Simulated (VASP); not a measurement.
# Density of states of RhGe

RhGe (space group P2₁3, No. 198); a = 4.864 Å. Calculated in VASP with the r²SCAN functional (7 × 7 × 7 k-points). The curves are smoothed (Gaussian, σ = 0.1 eV). Projections count the spheres around the atoms, so they don't add up to the total; percentages are shares of the projected part. Zero is the Fermi level.

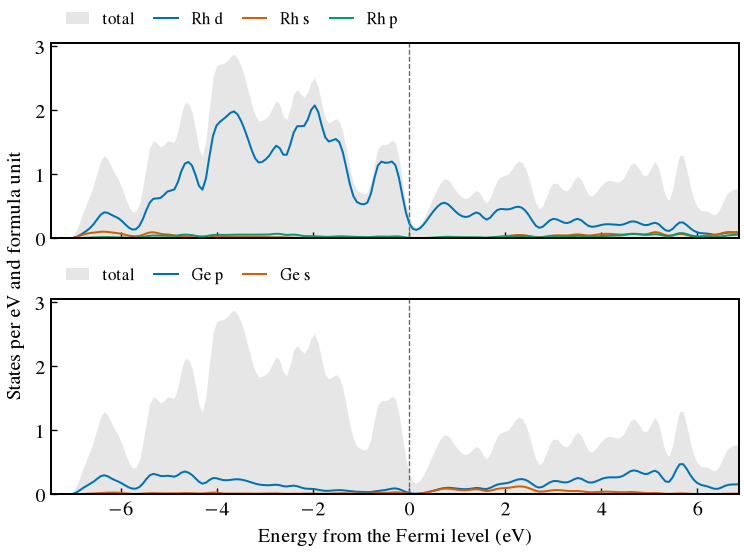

At the Fermi level lie 0.34 states per eV and formula unit, mostly Rh d (83 %). That is read off the smoothed curve; the run's unsmoothed value, 0.14, hangs more on the mesh. From the Fermi level filled states run without a break down to −6.9 eV; the lowest 1 eV of this range is a mix of Rh d (45 %), Ge p (34 %) and Rh s (14 %). The highest peak of filled states in the plot, at about −3.6 eV, is mostly Rh d (83 %) with Ge p (10 %).

Run time: 2.4 min on 4 MPI ranks of Intel Xeon Platinum 8488C (Sapphire Rapids), shared host (VASP, SCF and DOS, r2SCAN+rVV10, GeRh, 8 atoms, k-mesh 7×7×7, cutoff 410 eV).
